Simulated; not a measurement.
# Bi₂SO₂: reflectivity and absorption

Bi₂SO₂, orthorhombic, space group Pnnm (No. 58), a = 3.822 Å, b = 11.907 Å and c = 3.819 Å. The run used PBEsol, for independent particles, on a mesh of 8 × 4 × 8 k-points with the bands interpolated in between, with Gaussian lines of 0.17 eV full width. The curves follow from the dielectric function for the field along the crystal's 3.82 Å period.

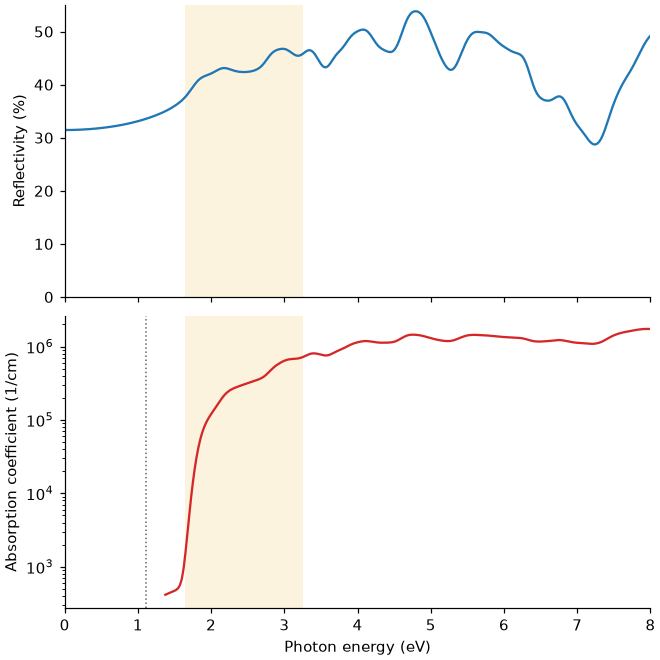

At normal incidence a surface in air reflects 31.5 % of light far below the gap, as long as the ions hold still. In the range shown reflectivity peaks at 4.8 eV with 54 %. The dotted line marks the smallest vertical gap, 1.11 eV. The absorption curve is drawn from 1.4 eV on, since nearer the gap the width of the lines shapes it. At 2.5 eV the coefficient is 320000 per cm, so the intensity falls to 1/e within 31.6 nm. Visible light is shaded.

The attraction between electron and hole is left out; it would move strength to lower energies. Local fields are left out too. The smallest gap of all, 0.78 eV, is indirect; the weak absorption that sets in there needs phonons and is missing here. PBEsol as a rule gives too small a gap, while the missing spin–orbit coupling, sizeable for Bi, as a rule widens it. Whether Bi₂SO₂ takes this structure at room conditions isn't tested here.

Values given without a source come from calculations.

Measured cost: 79 s on 4 threads of Intel Xeon 6975P-C (Granite Rapids), shared host (SCF, optical response and bands, PBEsol, Bi2SO2, 10 atoms, k-mesh 6×2×6, cutoff 420 eV, dense mesh 8×4×8).
